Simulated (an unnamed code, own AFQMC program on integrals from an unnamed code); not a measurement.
# CN (doublet): AFQMC on the coupled-cluster ladder at distance N1–C2 = 1.160 Å, 6-31G

Aim: compute CN (doublet) with auxiliary-field quantum Monte Carlo on the same integrals as coupled cluster, and set the energies side by side.

Computed with the unnamed code, Gaussian basis, and an in-house AFQMC program on its integrals; all values are calculated. Level: 6-31G, frozen cores.

To be run: Full CI; PBE (unrestricted); r2SCAN (unrestricted); PBE0 (unrestricted); B3LYP (unrestricted); wB97M-V (unrestricted); B2PLYP (unrestricted); CCSD(T) on UHF; Full CI; Full CI (quartet); CCSDT(Q) on UHF; CCSDTQ on UHF; Phaseless AFQMC, CISD trial on UHF; Phaseless AFQMC, single-determinant trial on UHF; Free-projection AFQMC, CISD trial on UHF; Free-projection AFQMC, CISD trial on UHF; CCSD(T) on ROHF; Full CI; CCSDT(Q) on ROHF; CCSDTQ on ROHF; Phaseless AFQMC, CISD trial on ROHF; Phaseless AFQMC, single-determinant trial on ROHF; Free-projection AFQMC, CISD trial on ROHF; Free-projection AFQMC, CISD trial on ROHF.

10 further runs of the same task are left out: 2 for a known fault of the program, 8 that didn't finish.

**1. The geometry**

The geometry derives from a PBE0/def2-TZVP stationary point (not a proven minimum). One bond is set to the value named and the two fragments are kept rigid.

2 atoms, charge 0, spin multiplicity 2.

Atoms are counted from 1 here; the program's logs count them from 0.

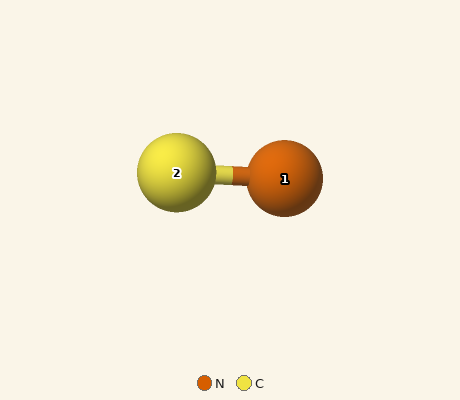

The geometry (nitrogen orange, carbon yellow); atoms are numbered from 1 in the order of the file.

**2. Full CI**

File in.yaml:

```yaml
crystal:
  periodic: [false, false, false]
  atoms:
    - {symbol: N, position_ang: [0.000000, 0.000000, 0.000000]}
    - {symbol: C, position_ang: [0.000000, 0.000000, 1.160084]}
basis:
  gaussian: {orbitals: 6-31G}
magnetization: {spin_polarized: false, initial_magnetization: 1}
correlation: {method: fci, electrons: outside_noble_gas}
```

Run with:

```sh
$ dft run in.yaml --threads 1 --pin off --events-out ev --progress --plain --max-ram 16896MiB --backend cuda --devices 0, --max-vram 18GiB
```

Standard output (excerpt; [...] marks lines left out):

```text
Functional definition: HF
  name "HF"
  cite "Fock, Z. Phys. 61, 126 (1930) doi:10.1007/BF01340294"
  parent pbe
[...]
406 factors; integrals over basis functions are off by at most 2.8e-8 eV
[...]
mean field -2507.27348251 eV, -92.1406009911 hartree, gradient 8.2e-7 eV, S^2 0.750000; 6 other end points of the search recorded, 0 dependent functions left out
[...]
determinant -2507.27348251 eV, -92.1406009911 hartree, with singles and doubles -2513.03410107 eV, -92.3522998186 hartree
determinant -2506.69364302 eV, -92.1192922832 hartree, with singles and doubles -2511.11257661 eV, -92.2816850971 hartree
2 core orbitals not correlated: weight in the atoms' cores, before any rotation towards them, 1.000 or more for the frozen orbitals, at most 0.000 for the correlated occupied ones
reference -2507.27348251 eV, -92.1406009911 hartree; 5, 4 occupied and 11, 12 virtual orbitals, 406 factors
state -2513.31782886 eV, -92.3627266226 hartree
Total energy: -2513.31782886 eV, -92.3627266226 hartree
```

Run time: 22 s. Hardware: 1 × NVIDIA H100 80GB HBM3 with 1 thread of AMD EPYC 7R13 (Zen 3), shared host; peak host memory 1.5 GiB.

From the report: 1,989,600 determinants, symmetry A1.

**3. PBE (unrestricted)**

File in.yaml:

```yaml
crystal:
  periodic: [false, false, false]
  atoms:
    - {symbol: N, position_ang: [0.000000, 0.000000, 0.000000]}
    - {symbol: C, position_ang: [0.000000, 0.000000, 1.160084]}
basis:
  gaussian: {orbitals: 6-31G}
magnetization: {spin_polarized: true, initial_magnetization: 1}
hamiltonian: {xc: {name: PBE}}
output: {orbitals: {seedname: orbitals}}
```

Run with:

```sh
$ dft run in.yaml --threads 1 --pin off --events-out ev --progress --plain --max-ram 5632MiB --backend cpu
```

Standard output (excerpt; [...] marks lines left out):

```text
Functional definition: PBE
  name "PBE"
  cite "Perdew, Burke & Ernzerhof, Phys. Rev. Lett. 77, 3865 (1996) doi:10.1103/PhysRevLett.77.3865"
  parent pbe
[...]
259 factors; integrals over basis functions are off by at most 1.9e-4 eV
[...]
a density is far from that of the atoms, so the factors are made again for it
282 factors; integrals over basis functions are off by at most 3.5e-5 eV
mean field -2519.11435817 eV, -92.5757451459 hartree, gradient 2.4e-5 eV, S^2 0.754535; 0 other end points of the search recorded, 0 dependent functions left out
reference -2519.11436844 eV, -92.5757455230 hartree; 7, 6 occupied and 11, 12 virtual orbitals, 282 factors
Total energy: -2519.11436844 eV, -92.5757455230 hartree
```

It took 0.33 s on 1 thread of AMD EPYC 7R13 (Zen 3), shared host; peak memory 1.5 GiB.

From the report: ⟨S²⟩ of the determinant 0.755 (pure doublet: 0.75).

**4. r2SCAN (unrestricted)**

Edit in.yaml of step 3 so:

```diff
@@ -8,3 +8,2 @@
 magnetization: {spin_polarized: true, initial_magnetization: 1}
-hamiltonian: {xc: {name: PBE}}
-output: {orbitals: {seedname: orbitals}}
+hamiltonian: {xc: {name: r2SCAN}}
```

The command is unchanged.

Standard output (excerpt; [...] marks lines left out):

```text
Functional definition: r2SCAN
  name "r2SCAN"
  cite "Furness, Kaplan, Ning, Perdew & Sun, J. Phys. Chem. Lett. 11, 8208 (2020) doi:10.1021/acs.jpclett.0c02405"
  cite "Furness, Kaplan, Ning, Perdew & Sun, J. Phys. Chem. Lett. 11, 9248 (2020) doi:10.1021/acs.jpclett.0c03077"
  parent r2scan
[...]
259 factors; integrals over basis functions are off by at most 1.9e-4 eV
[...]
a density is far from that of the atoms, so the factors are made again for it
282 factors; integrals over basis functions are off by at most 3.8e-5 eV
mean field -2520.55693690 eV, -92.6287589364 hartree, gradient 1.4e-5 eV, S^2 0.762494; 0 other end points of the search recorded, 0 dependent functions left out
reference -2520.55694017 eV, -92.6287590565 hartree; 7, 6 occupied and 11, 12 virtual orbitals, 282 factors
Total energy: -2520.55694017 eV, -92.6287590565 hartree
```

Run time: 0.79 s. Hardware: 1 thread of AMD EPYC 7R13 (Zen 3), shared host; peak memory 1.5 GiB.

From the report: ⟨S²⟩ of the determinant 0.762 (pure doublet: 0.75).

**5. PBE0 (unrestricted)**

Edit in.yaml of step 4 so:

```diff
@@ -8,2 +8,3 @@
 magnetization: {spin_polarized: true, initial_magnetization: 1}
-hamiltonian: {xc: {name: r2SCAN}}
+hamiltonian: {xc: {name: PBE0}}
+output: {orbitals: {seedname: orbitals}}
```

Same command.

Standard output (excerpt; [...] marks lines left out):

```text
Functional definition: PBE0
  name "PBE0"
  cite "Adamo & Barone, J. Chem. Phys. 110, 6158 (1999) doi:10.1063/1.478522"
  cite "Perdew, Burke & Ernzerhof, Phys. Rev. Lett. 77, 3865 (1996) doi:10.1103/PhysRevLett.77.3865"
  parent pbe
[...]
259 factors; integrals over basis functions are off by at most 1.9e-4 eV
[...]
a density is far from that of the atoms, so the factors are made again for it
279 factors; integrals over basis functions are off by at most 3.8e-5 eV
mean field -2518.81017113 eV, -92.5645664782 hartree, gradient 2.6e-5 eV, S^2 0.763847; 0 other end points of the search recorded, 0 dependent functions left out
reference -2518.81017900 eV, -92.5645667672 hartree; 7, 6 occupied and 11, 12 virtual orbitals, 279 factors
Total energy: -2518.81017900 eV, -92.5645667672 hartree
```

Wall time 0.36 s (1 thread of AMD EPYC 7R13 (Zen 3), shared host); peak memory 1.5 GiB.

From the report: ⟨S²⟩ of the determinant 0.764 (pure doublet: 0.75).

**6. B3LYP (unrestricted)**

Edit in.yaml of step 5 so:

```diff
@@ -8,3 +8,2 @@
 magnetization: {spin_polarized: true, initial_magnetization: 1}
-hamiltonian: {xc: {name: PBE0}}
-output: {orbitals: {seedname: orbitals}}
+hamiltonian: {xc: {name: B3LYP}}
```

Launched as before.

Standard output (excerpt; [...] marks lines left out):

```text
Functional definition: B3LYP
  name "B3LYP"
  cite "Stephens, Devlin, Chabalowski & Frisch, J. Phys. Chem. 98, 11623 (1994) doi:10.1021/j100096a001"
  cite "Becke, Phys. Rev. A 38, 3098 (1988) doi:10.1103/PhysRevA.38.3098"
  cite "Lee, Yang & Parr, Phys. Rev. B 37, 785 (1988) doi:10.1103/PhysRevB.37.785"
  cite "Vosko, Wilk & Nusair, Can. J. Phys. 58, 1200 (1980) doi:10.1139/p80-159"
[...]
259 factors; integrals over basis functions are off by at most 1.9e-4 eV
[...]
a density is far from that of the atoms, so the factors are made again for it
280 factors; integrals over basis functions are off by at most 3.5e-5 eV
mean field -2521.90295318 eV, -92.6782241223 hartree, gradient 6.1e-6 eV, S^2 0.757994; 0 other end points of the search recorded, 0 dependent functions left out
reference -2521.90305512 eV, -92.6782278684 hartree; 7, 6 occupied and 11, 12 virtual orbitals, 280 factors
Total energy: -2521.90305512 eV, -92.6782278684 hartree
```

Wall time 0.39 s (1 thread of AMD EPYC 7R13 (Zen 3), shared host); peak memory 1.5 GiB.

From the report: ⟨S²⟩ of the determinant 0.758 (pure doublet: 0.75).

**7. wB97M-V (unrestricted)**

Edit in.yaml of step 6 so:

```diff
@@ -8,2 +8,3 @@
 magnetization: {spin_polarized: true, initial_magnetization: 1}
-hamiltonian: {xc: {name: B3LYP}}
+hamiltonian: {xc: {name: wB97M-V}}
+output: {orbitals: {seedname: orbitals}}
```

Launched as before.

Standard output (excerpt; [...] marks lines left out):

```text
Functional definition: wB97M-V
  name "wB97M-V"
  cite "Mardirossian & Head-Gordon, J. Chem. Phys. 144, 214110 (2016) doi:10.1063/1.4952647"
  cite "Becke, J. Chem. Phys. 107, 8554 (1997) doi:10.1063/1.475007"
  cite "Vydrov & Van Voorhis, J. Chem. Phys. 133, 244103 (2010) doi:10.1063/1.3521275"
  # Of w^i u^j: cxij and so on, Table III.
[...]
  gx(w, u) = 1 - cx + cx01*u + cx10*w
[...]
a density is far from that of the atoms, so the factors are made again for it
279 factors; integrals over basis functions are off by at most 3.8e-5 eV
78 factors; integrals over basis functions are off by at most 2.4e-6 eV
mean field -2521.03989585 eV, -92.6465073501 hartree, gradient 1.7e-5 eV, S^2 0.760368; 0 other end points of the search recorded, 0 dependent functions left out
reference -2521.03991019 eV, -92.6465078772 hartree; 7, 6 occupied and 11, 12 virtual orbitals, 279 factors
Total energy: -2521.03991019 eV, -92.6465078772 hartree
```

Wall time 1.2 s (1 thread of AMD EPYC 7R13 (Zen 3), shared host); peak memory 1.5 GiB.

From the report: ⟨S²⟩ of the determinant 0.760 (pure doublet: 0.75).

**8. B2PLYP (unrestricted)**

Edit in.yaml of step 7 so:

```diff
@@ -8,3 +8,3 @@
 magnetization: {spin_polarized: true, initial_magnetization: 1}
-hamiltonian: {xc: {name: wB97M-V}}
-output: {orbitals: {seedname: orbitals}}
+hamiltonian: {xc: {name: B2PLYP}}
+correlation: {electrons: outside_noble_gas}
```

Same command.

Standard output:

```text
Functional definition: B2PLYP
  name "B2PLYP"
  cite "Grimme, J. Chem. Phys. 124, 034108 (2006) doi:10.1063/1.2148954"
  cite "Becke, Phys. Rev. A 38, 3098 (1988) doi:10.1103/PhysRevA.38.3098"
  cite "Lee, Yang & Parr, Phys. Rev. B 37, 785 (1988) doi:10.1103/PhysRevB.37.785"
  parameter a = 0.53
  parameter c = 0.27
  exchange = (1 - a)*b88_x + a*exact_x
  correlation = (1 - c)*lyp_c + c*(mp2_os + mp2_ss)
259 factors; integrals over basis functions are off by at most 1.9e-4 eV
mean field evaluation 1: about -2514.8032 eV, gradient 2.2e1 eV
mean field evaluation 2: about -2514.8090 eV, gradient 2.2e1 eV
mean field evaluation 4: about -2516.8367 eV, gradient 2.4e0 eV
mean field evaluation 8: about -2516.9850 eV, gradient 2.7e-1 eV
mean field evaluation 16: about -2516.9893 eV, gradient 7.2e-5 eV
a density is far from that of the atoms, so the factors are made again for it
276 factors; integrals over basis functions are off by at most 4.6e-5 eV
mean field evaluation 32: about -2514.8091 eV, gradient 2.2e1 eV
mean field -2516.98947286 eV, -92.4976570508 hartree, gradient 1.0e-6 eV, S^2 0.801924; 3 other end points of the search recorded, 0 dependent functions left out
2 core orbitals not correlated: weight in the atoms' cores, before any rotation towards them, 1.000 or more for the frozen orbitals, at most 0.000 for the correlated occupied ones
reference -2516.98954041 eV, -92.4976595334 hartree; 5, 4 occupied and 11, 12 virtual orbitals, 276 factors
second order -7.43858896 eV of doubles, -0.00000000 eV of singles
Total energy: -2518.99795943 eV, -92.5714675711 hartree
```

Run time: 0.57 s. Hardware: 1 thread of AMD EPYC 7R13 (Zen 3), shared host; peak memory 1.5 GiB.

From the report: ⟨S²⟩ of the determinant 0.802 (pure doublet: 0.75).

**9. CCSD(T) on UHF**

Edit in.yaml of step 8 so:

```diff
@@ -8,3 +8,2 @@
 magnetization: {spin_polarized: true, initial_magnetization: 1}
-hamiltonian: {xc: {name: B2PLYP}}
-correlation: {electrons: outside_noble_gas}
+correlation: {method: ccsd_t, electrons: outside_noble_gas, hamiltonian_folder: ham}
```

Run with:

```sh
$ dft run in.yaml --threads 1 --pin off --events-out ev --progress --plain --max-ram 16896MiB --backend cuda --devices 0, --max-vram 18GiB
```

Standard output (excerpt; [...] marks lines left out):

```text
Functional definition: HF
  name "HF"
  cite "Fock, Z. Phys. 61, 126 (1930) doi:10.1007/BF01340294"
  parent pbe
[...]
259 factors; integrals over basis functions are off by at most 1.9e-4 eV
[...]
mean field -2507.84617314 eV, -92.1616469839 hartree, gradient 3.6e-6 eV, S^2 1.216535; 8 other end points of the search recorded, 0 dependent functions left out
[...]
reference -2507.84617314 eV, -92.1616469839 hartree; 5, 4 occupied and 11, 12 virtual orbitals, 259 factors
second order -4.10147563 eV of doubles, -0.00000000 eV of singles
cycle   1  -5.18145000 eV  change   -1.1e-2 eV  update   7.7e-3
[...]
cycle  11  -5.20791679 eV  change    4.5e-7 eV  update   3.1e-6
perturbative correction -0.16526549 eV, -0.0060733946 hartree
Total energy: -2513.21935542 eV, -92.3591077904 hartree
```

Run time: 7.5 s. Hardware: 1 × NVIDIA H100 80GB HBM3 with 1 thread of AMD EPYC 7R13 (Zen 3), shared host; peak host memory 1.5 GiB.

From the report: ⟨S²⟩ of the determinant 1.217 (pure doublet: 0.75); correlation -5.3732 eV; T1 0.093; largest double amplitude 0.12.

This run also writes the integrals to the folder ham.

**10. Full CI**

File in.yaml:

```yaml
hamiltonian:
  integrals:
    folder: ../ham
correlation: {method: fci}
```

Launched as before.

Standard output:

```text
Functional definition: HF
  name "HF"
  cite "Fock, Z. Phys. 61, 126 (1930) doi:10.1007/BF01340294"
  parent pbe
  exchange = exact_x
  correlation = 0
reference -2507.84617314 eV, -92.1616469839 hartree; 5, 4 occupied and 11, 12 virtual orbitals, 259 factors
state -2513.31710721 eV, -92.3627001024 hartree
Total energy: -2513.31710721 eV, -92.3627001024 hartree
```

Wall time 9.5 s (1 × NVIDIA H100 80GB HBM3 with 1 thread of AMD EPYC 7R13 (Zen 3), shared host); peak host memory 1.5 GiB.

From the report: 1,989,600 determinants.

[end of part 1 of 3]
